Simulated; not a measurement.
# MgCdF4: one candidate of a structure search, part 2 of 3

Where does this trial cell of MgCdF4 go when cell and atoms are let free?

DFT PBE, scalar-relativistic, plane waves, PAW.

### 4 Coarse relaxation

Contents of input.yaml:

```yaml
crystal:
  lattice:
    - [0.0, 3.54772505, 3.54772505]
    - [3.54772505, 0.0, 3.54772505]
    - [3.54772505, 3.54772505, 0.0]
  atoms:
    - { symbol: Mg, position: [0.0, 0.0, 0.0] }
    - { symbol: Cd, position: [0.75, 0.75, 0.75] }
    - { symbol: F, position: [0.87462503, 0.37512499, 0.37512499] }
    - { symbol: F, position: [0.37512499, 0.37512499, 0.37512499] }
    - { symbol: F, position: [0.37512499, 0.87462503, 0.37512499] }
    - { symbol: F, position: [0.37512499, 0.37512499, 0.87462503] }
basis:
  ecutwfc: 420
kpoints:
  mp_grid: { grid: [4, 4, 4] }
hamiltonian:
  xc: pbe
scf:
  occupations: { method: gaussian, width: 0.1 }
  lower_state_search: "off"
output:
  forces: true
  stress: true
  eigenvalues: true
relax:
  adjacent_minimum: "off"
  f_tol: 0.04
  max_steps: 70
  cell: { stress_tol: 0.4 }
```

Launch:

```console
> dft run input.yaml --threads 1 --pin off --max-ram 2560MiB --backend cpu --events-out ev --progress --plain --runs-dir out
```

Standard output:

```text
Warning: RAYON_NUM_THREADS=1 ignored (pool sized by the plan → 1); use --threads N
Engine: dft, aarch64-unknown-linux-gnu
Pseudopotentials: kind: paw
Pseudopotential: Mg, paw, valence charge 10, recommended cutoff 420 eV (normal), Mg.paw
Pseudopotential: Cd, paw, valence charge 20, recommended cutoff 420 eV (normal), Cd.paw
Pseudopotential: F, paw, valence charge 7, recommended cutoff 420 eV (normal), F.paw
Functional definition: PBE
  parameter kappa = 0.804
  parameter beta = 0.06672455060314922
  exchange = pbe_x(kappa = kappa, mu = beta*pi^2/3)
  correlation = pbe_c(beta = beta)
Crystal: 6 atoms, lattice volume = 89.306 Å³
Basis set: ecut = 420 eV, 1807 PW (Γ), exchange–correlation on 72×72×72 points (8 copies of the dense FFT grid, shifted against one another)
Bands: 35, of which v1, the nominal top of the filled ones, is band 29 counted from 1 (28 counted from 0)
Symmetry: 24 space group operations
Space group: F-43m (ITA 216), of the structure as read, at distance tolerance 4.5e-5 Å
k-points: 8 of 64 (time reversal used)
Non-local potential: Mg, projectors of the file, l = 0: 3, l = 1: 2, l = 2: 1
Non-local potential: Cd, projectors of the file, l = 0: 3, l = 1: 2, l = 2: 2, l = 3: 1
Non-local potential: F, projectors of the file, l = 0: 2, l = 1: 2, l = 2: 1
PAW form: soft (Blöchl's): semilocal exchange-correlation on the pseudo side does not see the compensation charge
PAW one-centre angular grid: Mg, 110 points (default); XC on 64 Gauss nodes
PAW one-centre angular grid: Cd, 590 points (default); XC on 64 Gauss nodes
PAW one-centre angular grid: F, 110 points (default); XC on 64 Gauss nodes
Initial density: superposition of atomic densities (neutral atoms: chi_scale 0, normalization atom), corrected by the library's trained network
Initial wavefunctions: pseudopotential atomic-orbital guess
Functional: x = pbe(κ = 0.804, μ = 0.2195149727645171), c = pbe(β = 0.06672455060314922)
SCF iter   1: F=—  HF=-13406.474034 eV  |F-HF|=—  |Δ(HF+E_count)|=         —  Δρ=4.72e-3  dr2=1.55e-2  ethr=1.77e-3  ⟨swp⟩=6.0  Hψ=1037  notcnv=0  defer=1
preconditioner: auto → Kerker (q_TF=auto, 2.539 Å⁻¹)  [metal: Δε(μ)=0.044 eV  Ē_g=11.846 eV  σ=0.100 eV  W_gap=0.24  n_scr=26 (ndim 8)  ℏωp=25.5 eV  f_vac=0.000  D(μ)=8.47/eV (n_scr^D=112)]
SCF iter   2: F=—  HF=-13406.474224 eV  |F-HF|=—  |Δ(HF+E_count)|=   1.89e-4  Δρ=2.56e-3  dr2=7.93e-3  ethr=2.68e-5  ⟨swp⟩=2.1  Hψ=432  notcnv=0  defer=1
SCF iter   3: F=—  HF=-13406.473599 eV  |F-HF|=—  |Δ(HF+E_count)|=   6.24e-4  Δρ=7.11e-4  dr2=1.14e-3  ethr=1.37e-5  ⟨swp⟩=1.8  Hψ=302  notcnv=0  defer=1
SCF iter   4: F=—  HF=-13406.473211 eV  |F-HF|=—  |Δ(HF+E_count)|=   3.89e-4  Δρ=2.70e-4  dr2=1.06e-4  ethr=1.96e-6  ⟨swp⟩=2.6  Hψ=423  notcnv=0  defer=1
SCF iter   5: F=—  HF=-13406.473178 eV  |F-HF|=—  |Δ(HF+E_count)|=   3.26e-5  Δρ=1.48e-4  dr2=1.91e-5  ethr=1.83e-7  ⟨swp⟩=2.1  Hψ=371  notcnv=0  defer=1
SCF iter   6: F=—  HF=-13406.473173 eV  |F-HF|=—  |Δ(HF+E_count)|=   5.32e-6  Δρ=4.08e-5  dr2=2.68e-6  ethr=3.29e-8  ⟨swp⟩=2.6  Hψ=411  notcnv=0  defer=2
SCF iter   7: F=—  HF=-13406.473173 eV  |F-HF|=—  |Δ(HF+E_count)|=   3.63e-7  Δρ=1.39e-5  dr2=3.38e-7  ethr=4.61e-9  ⟨swp⟩=2.4  Hψ=360  notcnv=0  defer=2
SCF iter   8: F=-13406.473173 eV  HF=-13406.473173 eV  |F-HF|=3.79e-8  |Δ(HF+E_count)|=   6.26e-8  Δρ=6.92e-6  dr2=5.78e-8  ethr=1.72e-10  ⟨swp⟩=8.1  Hψ=1111  notcnv=0
SCF 1 converged in 8 iterations: F = -13406.473173 eV  dr2 = 5.78e-8
relax step   1: F+E_penalty+E_count = -13406.47317289 eV  Δ(F+E_penalty+E_count) = +0.000e0 eV  max|allowed force component| = 2.493e-2 eV/Å  Δτ_max = 0.0000 Å  P = -8.988 GPa  Ω = 89.306 Å³  (8 SCF iters, dr2 threshold 1.00e-7 eV, accepted)
Crystal: 6 atoms, lattice volume = 76.871 Å³
Basis set: ecut = 420 eV, 1459 PW (Γ), exchange–correlation on 72×72×72 points (8 copies of the dense FFT grid, shifted against one another)
Initial density: handed on by an earlier stage of this run
Initial wavefunctions: those handed on with the density
iter 1 solved again at ethr=9.91e-4 eV; its pass at ethr=3.10e-3 eV (dr2=5.75e-1 eV) is discarded
SCF iter   1: F=—  HF=-13407.157104 eV  |F-HF|=—  |Δ(HF+E_count)|=         —  Δρ=2.06e-2  dr2=5.72e-1  ethr=9.91e-4  ⟨swp⟩=1.0  Hψ=1319  notcnv=0
preconditioner: auto → Kerker (q_TF=auto, 2.603 Å⁻¹)  [metal: Δε(μ)=0.056 eV  Ē_g=12.626 eV  σ=0.100 eV  W_gap=0.30  n_scr=14 (ndim 8)  ℏωp=27.4 eV  f_vac=0.000  D(μ)=7.75/eV (n_scr^D=112)]
SCF iter   2: F=—  HF=-13407.055052 eV  |F-HF|=—  |Δ(HF+E_count)|=   1.02e-1  Δρ=1.05e-2  dr2=1.98e-1  ethr=9.86e-4  ⟨swp⟩=2.0  Hψ=323  notcnv=0
SCF iter   3: F=—  HF=-13406.998629 eV  |F-HF|=—  |Δ(HF+E_count)|=   5.64e-2  Δρ=2.86e-3  dr2=1.74e-2  ethr=3.41e-4  ⟨swp⟩=2.0  Hψ=336  notcnv=0
SCF iter   4: F=—  HF=-13406.993904 eV  |F-HF|=—  |Δ(HF+E_count)|=   4.73e-3  Δρ=1.09e-3  dr2=8.14e-4  ethr=3.01e-5  ⟨swp⟩=2.1  Hψ=414  notcnv=0
SCF iter   5: F=—  HF=-13406.993973 eV  |F-HF|=—  |Δ(HF+E_count)|=   6.87e-5  Δρ=4.47e-4  dr2=1.00e-4  ethr=1.40e-6  ⟨swp⟩=2.1  Hψ=430  notcnv=0
SCF iter   6: F=—  HF=-13406.993975 eV  |F-HF|=—  |Δ(HF+E_count)|=   2.67e-6  Δρ=1.12e-4  dr2=1.24e-5  ethr=1.73e-7  ⟨swp⟩=2.2  Hψ=502  notcnv=0
SCF iter   7: F=—  HF=-13406.993976 eV  |F-HF|=—  |Δ(HF+E_count)|=   6.31e-7  Δρ=4.20e-5  dr2=1.97e-6  ethr=2.13e-8  ⟨swp⟩=3.0  Hψ=538  notcnv=0
SCF iter   8: F=-13406.993975 eV  HF=-13406.993975 eV  |F-HF|=7.41e-8  |Δ(HF+E_count)|=   5.61e-7  Δρ=1.34e-5  dr2=1.91e-7  ethr=1.03e-9  ⟨swp⟩=8.4  Hψ=1168  notcnv=0
SCF 2 converged in 8 iterations: F = -13406.993975 eV  dr2 = 1.91e-7
relax step   2: F+E_penalty+E_count = -13406.99397526 eV  Δ(F+E_penalty+E_count) = -5.208e-1 eV  max|allowed force component| = 1.624e-2 eV/Å  Δτ_max = 0.0054 Å  P = -2.223 GPa  Ω = 76.871 Å³  energy of the carried Pulay correction = +5.053e-2 eV  (8 SCF iters, dr2 threshold 6.00e-7 eV, accepted)
Crystal: 6 atoms, lattice volume = 73.501 Å³
iter 1 solved again at ethr=8.88e-5 eV; its pass at ethr=3.10e-3 eV (dr2=5.15e-2 eV) is discarded
SCF iter   1: F=—  HF=-13407.039342 eV  |F-HF|=—  |Δ(HF+E_count)|=         —  Δρ=6.03e-3  dr2=5.11e-2  ethr=8.88e-5  ⟨swp⟩=1.4  Hψ=1264  notcnv=0
preconditioner: auto → Kerker (q_TF=auto, 2.623 Å⁻¹)  [metal: Δε(μ)=0.049 eV  Ē_g=13.042 eV  σ=0.100 eV  W_gap=0.27  n_scr=14 (ndim 8)  ℏωp=28.1 eV  f_vac=0.000  D(μ)=7.54/eV (n_scr^D=112)]
SCF iter   2: F=—  HF=-13407.030211 eV  |F-HF|=—  |Δ(HF+E_count)|=   9.13e-3  Δρ=3.22e-3  dr2=1.79e-2  ethr=8.82e-5  ⟨swp⟩=1.0  Hψ=280  notcnv=0
SCF iter   3: F=—  HF=-13407.025017 eV  |F-HF|=—  |Δ(HF+E_count)|=   5.19e-3  Δρ=8.96e-4  dr2=1.61e-3  ethr=3.09e-5  ⟨swp⟩=1.1  Hψ=285  notcnv=0
SCF iter   4: F=—  HF=-13407.024562 eV  |F-HF|=—  |Δ(HF+E_count)|=   4.55e-4  Δρ=3.15e-4  dr2=7.23e-5  ethr=2.78e-6  ⟨swp⟩=2.2  Hψ=379  notcnv=0
SCF iter   5: F=—  HF=-13407.024613 eV  |F-HF|=—  |Δ(HF+E_count)|=   5.10e-5  Δρ=1.15e-4  dr2=6.52e-6  ethr=1.25e-7  ⟨swp⟩=2.9  Hψ=546  notcnv=0
SCF iter   6: F=—  HF=-13407.024612 eV  |F-HF|=—  |Δ(HF+E_count)|=   1.19e-6  Δρ=3.13e-5  dr2=1.35e-6  ethr=1.12e-8  ⟨swp⟩=2.5  Hψ=524  notcnv=0
SCF iter   7: F=-13407.024612 eV  HF=-13407.024612 eV  |F-HF|=1.14e-7  |Δ(HF+E_count)|=   2.26e-7  Δρ=1.09e-5  dr2=1.94e-7  ethr=1.03e-9  ⟨swp⟩=5.5  Hψ=1118  notcnv=0
SCF 3 converged in 7 iterations: F = -13407.024612 eV  dr2 = 1.94e-7
relax step   3: F+E_penalty+E_count = -13407.02461192 eV  Δ(F+E_penalty+E_count) = -3.064e-2 eV  max|allowed force component| = 2.784e-2 eV/Å  Δτ_max = 0.0042 Å  P = +0.855 GPa  Ω = 73.501 Å³  energy of the carried Pulay correction = +6.556e-2 eV  (7 SCF iters, dr2 threshold 6.00e-7 eV, accepted)
[... 10 lines left out ...]
relax step   4: F+E_penalty+E_count = -13407.02301330 eV  Δ(F+E_penalty+E_count) = +1.599e-3 eV  max|allowed force component| = 1.216e-2 eV/Å  Δτ_max = 0.0037 Å  P = -0.035 GPa  Ω = 74.391 Å³  energy of the carried Pulay correction = +6.153e-2 eV  (6 SCF iters, dr2 threshold 6.00e-7 eV, accepted)
[... 11 lines left out ...]
relax step   5: F+E_penalty+E_count = -13407.00320295 eV  Δ(F+E_penalty+E_count) = +1.981e-2 eV  max|allowed force component| = 1.221e-2 eV/Å  Δτ_max = 0.0000 Å  P = -0.747 GPa  Ω = 74.391 Å³  stress off target by 7.47e-1 GPa  SCF on the basis re-selected at this cell (its energy is not comparable with the rows above)  (6 SCF iters)
[... 12 lines left out ...]
relax step   6: F+E_penalty+E_count = -13407.00796997 eV  Δ(F+E_penalty+E_count) = -4.767e-3 eV  max|allowed force component| = 9.430e-4 eV/Å  Δτ_max = 0.0012 Å  P = +0.044 GPa  Ω = 73.647 Å³  energy of the carried Pulay correction = +3.073e-3 eV  (6 SCF iters, dr2 threshold 6.00e-7 eV, accepted)
iter 1 solved again at ethr=6.68e-8 eV; its pass at ethr=3.10e-3 eV (dr2=3.87e-5 eV) is discarded
SCF iter   1: F=—  HF=-13407.004616 eV  |F-HF|=—  |Δ(HF+E_count)|=         —  Δρ=1.22e-4  dr2=1.75e-6  ethr=6.68e-8  ⟨swp⟩=3.0  Hψ=1778  notcnv=0
preconditioner: auto → Kerker (q_TF=auto, 2.622 Å⁻¹)  [metal: Δε(μ)=0.059 eV  Ē_g=13.024 eV  σ=0.100 eV  W_gap=0.32  n_scr=14 (ndim 8)  ℏωp=28.0 eV  f_vac=0.000  D(μ)=6.91/eV (n_scr^D=88)]
SCF iter   2: F=—  HF=-13407.004661 eV  |F-HF|=—  |Δ(HF+E_count)|=   4.48e-5  Δρ=5.53e-5  dr2=3.24e-7  ethr=3.01e-9  ⟨swp⟩=2.0  Hψ=451  notcnv=0
SCF iter   3: F=—  HF=-13407.004661 eV  |F-HF|=—  |Δ(HF+E_count)|=   3.16e-7  Δρ=1.06e-5  dr2=3.85e-8  ethr=5.58e-10  ⟨swp⟩=2.0  Hψ=451  notcnv=0
SCF iter   4: F=—  HF=-13407.004661 eV  |F-HF|=—  |Δ(HF+E_count)|=   7.85e-9  Δρ=1.56e-6  dr2=4.68e-9  ethr=6.63e-11  ⟨swp⟩=2.4  Hψ=371  notcnv=0
iter 5 did not close the SCF: its close was put off for the readings that it lacked (scf_convergence_deferred on its scf_iter line)
SCF iter   5: F=-13407.004661 eV  HF=-13407.004661 eV  |F-HF|=6.66e-10  |Δ(HF+E_count)|=   1.36e-9  Δρ=1.03e-6  dr2=1.12e-9  ethr=8.07e-12  ⟨swp⟩=2.0  Hψ=331  notcnv=0
SCF iter   6: F=-13407.004661 eV  HF=-13407.004661 eV  |F-HF|=2.00e-11  |Δ(HF+E_count)|=  4.71e-10  Δρ=2.14e-7  dr2=4.23e-11  ethr=1.94e-12  ⟨swp⟩=2.0  Hψ=980  notcnv=0
SCF 7 converged in 6 iterations: F = -13407.004661 eV  dr2 = 4.23e-11
relax step   7: F+E_penalty+E_count = -13407.00466140 eV  Δ(F+E_penalty+E_count) = +3.309e-3 eV  max|allowed force component| = 9.592e-4 eV/Å  Δτ_max = 0.0000 Å  P = -0.023 GPa  Ω = 73.647 Å³  stress off target by 2.30e-2 GPa  SCF on the basis re-selected at this cell (its energy is not comparable with the rows above)  (6 SCF iters)
basis re-selected at this cell: Δ(F+E_penalty+E_count) = +3.309e-3 eV, ΔP = -0.067 GPa vs the last step (what re-selecting the basis moved, of the pressure what is left beyond the Pulay correction that the steps carried, after the strain that the cell walked since its last selection, with what the two solves' SCF thresholds leave and, on support functions, any second-order correction that the steps lacked; it is no measure of the basis error at this ecutwfc). This SCF's stress stands 2.30e-2 GPa from its target on what of the cell is left free (relax.cell.stress_tol is 4.00e-1 GPa) and its largest allowed force component is 9.59e-4 eV/Å (relax.f_tol is 4.00e-2 eV/Å): within both
SCF converged after 6 iterations
Free energy (F): -13407.004661 eV
Harris-Foulkes:  -13407.004661 eV  (|F-HF|=2.00e-11)
Internal energy: -13406.970112 eV  (E = F + TS)
E sigma→0 (E₀):  -13406.987387 eV
Entropy (-TS):   -0.034549 eV (-5.758 meV/atom)
Fermi energy:    7.047333 eV
--- Per-component energies (eV) ---
  E_band       = -904.768455
  E_kinetic    = 1399.545673
  E_local      = -6458.794575  (includes V_loc(G=0)·N_el)
  E_nonlocal   = 424.358490
  E_hartree    = 2614.445869
  E_xc         = -521.445215
  E_vxc        = -663.491516  (∫ρ·V_xc dr)
  E_paw        = -5178.343674  (= ΣΔE_a)
  E_vpaw       = -835.286621  (= ΣTr[D̂ρ^β])
  E_aug_tail   = 0.008273  (compensation charges beyond the density's cutoff)
  E_ewald      = -5686.744952
  E_smearing   = -0.034549  (= −TS)
  E_closure    = -0.000000  (closes the sum)
  Σ components = -13407.004661   (vs F -13407.004661, Δ=0.00e0)
--- Forces (eV/Å), atoms counted from 1 ---
  atom   1  Mg     0.00000000    -0.00000000    -0.00000000
  atom   2  Cd    -0.00000000     0.00000000     0.00000000
  atom   3  F     -0.00095924     0.00095924     0.00095924
  atom   4  F     -0.00095924    -0.00095924    -0.00095924
  atom   5  F      0.00095924    -0.00095924     0.00095924
  atom   6  F      0.00095924     0.00095924    -0.00095924
  max |Σ_I F_I| component: 7.70e-18 eV/Å
--- Stress (GPa, compression-positive) ---
       -0.023038      -0.000000      -0.000000
       -0.000000      -0.023038       0.000000
       -0.000000       0.000000      -0.023038
  P = ⅓ Tr σ = -0.0230 GPa (-0.230 kbar)
--- Band table (eV; the first three rows and the last of 8) ---
  k-point 0: bands = ["-95.4626", "-69.9671", "-56.5334", "-56.5334", "-56.5334", "-36.7195", "-36.7195", "-36.7195", "-14.9572", "-13.3831", "-13.3831", "-13.3831", "-1.4378", "-1.4378", "-1.4378", "-1.4015", "-1.4015", "2.2661", "2.9504", "2.9504", "2.9504", "3.9285", "3.9285", "4.4428", "6.0015", "6.0015", "6.0015", "7.0737", "7.0737", "7.0737", "12.0462", "12.0462", "12.0462", "14.4611", "17.5648"]
  k-point 1: bands = ["-95.4626", "-69.9671", "-56.5334", "-56.5334", "-56.5334", "-36.7195", "-36.7195", "-36.7195", "-14.8017", "-13.5747", "-13.3894", "-13.3894", "-1.4399", "-1.4399", "-1.4119", "-1.3358", "-1.3358", "2.1752", "2.7456", "3.0872", "3.0872", "3.9208", "3.9208", "5.4152", "5.6354", "5.6354", "6.0090", "6.8320", "7.0151", "7.0151", "10.3437", "12.5161", "12.5161", "15.5695", "17.5725"]
  k-point 2: bands = ["-95.4626", "-69.9671", "-56.5335", "-56.5334", "-56.5334", "-36.7196", "-36.7195", "-36.7195", "-14.5746", "-13.8375", "-13.3957", "-13.3957", "-1.3993", "-1.3993", "-1.3728", "-1.3127", "-1.3127", "1.7277", "3.0834", "3.0834", "3.3799", "4.3865", "4.3865", "4.9180", "4.9180", "5.2483", "6.0160", "6.9844", "6.9844", "7.7248", "8.9735", "13.0006", "13.0006", "14.6046", "17.5556"]
  k-point 7: bands = ["-95.4626", "-69.9671", "-56.5335", "-56.5335", "-56.5335", "-36.7196", "-36.7196", "-36.7195", "-14.2152", "-14.1995", "-13.4107", "-13.4075", "-1.4533", "-1.3580", "-1.3572", "-1.3055", "-1.2541", "2.0624", "2.5271", "3.4659", "3.5272", "4.5407", "4.5431", "4.5657", "4.6131", "5.4444", "5.4978", "6.7114", "6.7153", "8.4621", "9.8745", "11.8599", "12.1266", "16.8938", "17.2921"]
--- Relaxed structure (5 steps of the walk, 5 accepted, 2 SCFs on fresh bases) ---
  F+E_penalty+E_count = -13407.00466140 eV   max|allowed force component| = 9.592e-4 eV/Å   (the final SCF, on the basis selected at the relaxed cell)
  cell:  # Å, volume = 73.6465 Å³
    - [-2.573490242368158e-33, 3.3269075206090557, 3.3269075206090557]
    - [3.3269075206090557, 1.4265392896989364e-33, 3.3269075206090557]
    - [3.3269075206090557, 3.3269075206090557, 7.386639244775741e-34]
  atoms:
    - { symbol: Mg, position: [1.629892820073361e-19, -3.5653905439105564e-20, -6.621439581548025e-20] }
    - { symbol: Cd, position: [0.75, 0.75, 0.75] }
    - { symbol: F, position: [0.8755294442331583, 0.3748235185889473, 0.37482351858894725] }
    - { symbol: F, position: [0.3748235185889473, 0.3748235185889473, 0.3748235185889473] }
    - { symbol: F, position: [0.3748235185889473, 0.8755294442331583, 0.37482351858894725] }
    - { symbol: F, position: [0.3748235185889473, 0.3748235185889473, 0.8755294442331583] }
```

It took 18 s on 1 thread of Arm Neoverse V1, shared host; peak memory 0.33 GiB.

Relaxation path:

| step | energy from step 1 (eV/cell) | largest force component (eV/Å) | pressure (GPa) | volume (Å³) |
| --- | --- | --- | --- | --- |
| 1 | 0.0000 | 0.0249 | -8.99 | 89.31 |
| 2 | -0.5208 | 0.0162 | -2.22 | 76.87 |
| 3 | -0.5514 | 0.0278 | 0.85 | 73.50 |
| 4 | -0.5498 | 0.0122 | -0.03 | 74.39 |
| 5 | -0.5300 | 0.0122 | -0.75 | 74.39 |
| 6 | -0.5348 | 0.0009 | 0.04 | 73.65 |
| 7 | -0.5315 | 0.0010 | -0.02 | 73.65 |

Step 1 is the start. Steps 5, 7 each repeat the geometry before them on a plane-wave basis chosen anew, so the energy can jump there without any move. The walk judges its steps with a correction for the finite basis (Pulay term) that this column leaves out, so accepted steps can climb here and lower ones be refused.

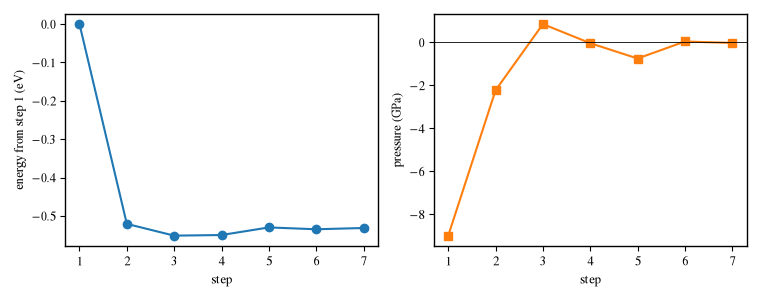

Energy and pressure along the relaxation.

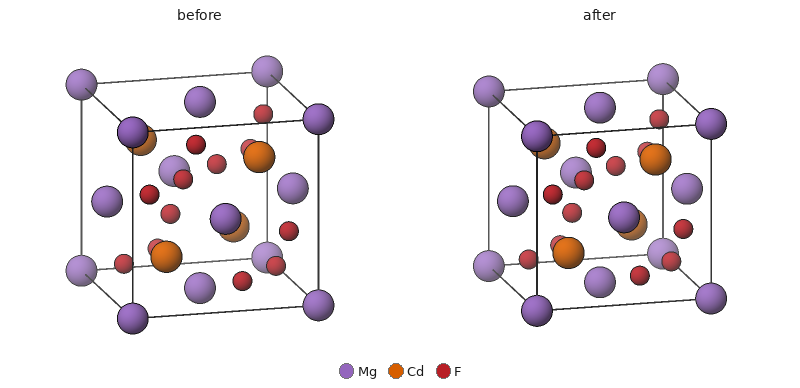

The structure before (left) and after (right) the relaxation, drawn at the same scale.

Lengths and angles in the start's conventional setting:

|  | before | after | change |
| --- | --- | --- | --- |
| a (Å) | 7.095 | 6.654 | -6.2 % |
| b (Å) | 7.095 | 6.654 | -6.2 % |
| c (Å) | 7.095 | 6.654 | -6.2 % |
| volume (Å³/atom) | 14.88 | 12.27 | -17.5 % |
| shortest distance (Å) | 2.506 | 2.349 | -6.3 % |
| space group (0.01 Å) | F-43m | F-43m | same |

The run keeps the 24 symmetry operations of the start, so it could not have lowered the symmetry.

### 5 Spin check on a coarse mesh

Contents of input.yaml:

```yaml
crystal:
  lattice:
    - [0.0, 3.3269075206, 3.3269075206]
    - [3.3269075206, 0.0, 3.3269075206]
    - [3.3269075206, 3.3269075206, 0.0]
  atoms:
    - { symbol: Mg, position: [0.0, 0.0, 0.0] }
    - { symbol: Cd, position: [0.25, 0.25, 0.25] }
    - { symbol: F, position: [0.6251764814, 0.6251764814, 0.1244705558], spin: 1.0 }
    - { symbol: F, position: [0.6251764814, 0.1244705558, 0.6251764814], spin: 1.0 }
    - { symbol: F, position: [0.1244705558, 0.6251764814, 0.6251764814], spin: 1.0 }
    - { symbol: F, position: [0.6251764814, 0.6251764814, 0.6251764814], spin: 1.0 }
basis:
  ecutwfc: 420
kpoints:
  mp_grid: { grid: [4, 4, 4] }
hamiltonian:
  xc: pbe
scf:
  occupations: { method: gaussian, width: 0.1 }
  lower_state_search: "off"
output:
  forces: true
  stress: true
  eigenvalues: true
  populations: true
magnetization:
  spin_polarized: true
```

Launch:

```console
> dft run input.yaml --threads 1 --pin off --max-ram 2560MiB --backend cpu --events-out ev --progress --plain --runs-dir out
```

Standard output, cut to the lines that bear on the results:

```text
[...]
SCF converged after 15 iterations
Magnetization: 0.4659 μB (29.2330 up, 28.7670 down)
Absolute magnetization: 0.4991 μB (∫|ρ↑−ρ↓|, with the PAW one-centre terms)
Spin contamination: 0.0013 ħ² per cell (⟨S²⟩ above its minimum at these occupations)
[...]
        0.000000       0.085028       0.000000
       -0.000000       0.000000       0.085028
  P = ⅓ Tr σ = 0.0850 GPa (0.850 kbar)
--- Band table (eV; the first three rows and the last of 16) ---
[...]
--- Löwdin populations: 6 sites ---
  site symbol       q [e]    m [muB]
     0     Mg      8.5656    -0.0025
     1     Cd     18.7779    -0.0004
     2      F      7.5779     0.1196
     3      F      7.5779     0.1196
     4      F      7.5779     0.1196
     5      F      7.5779     0.1196
  spilling = 0.005945 (of n_electrons = 58.000000)
```

Wall time 8.4 s (1 thread of Arm Neoverse V1, shared host); peak memory 0.32 GiB.

By site:

| atom | moment in the atom's sphere (μB) | Löwdin electrons |
| --- | --- | --- |
| Mg1 | 0.00 | 8.57 |
| Cd2 | 0.00 | 18.78 |
| F3 | 0.12 | 7.58 |
| F4 | 0.12 | 7.58 |
| F5 | 0.12 | 7.58 |
| F6 | 0.12 | 7.58 |

The Löwdin counts miss 0.34 of the 58 electrons, which the atomic orbitals do not span, so they are no charges.

The same cell is solved with trial moments on F. The largest site moment that stays is 0.12 μB and the cell's total 0.47 μB. The workflow keeps spin only above 0.25 μB on a site, so the next run goes without spin, although a moment survived, so a magnetic state may lie a little lower.

[end of part 2 of 3]
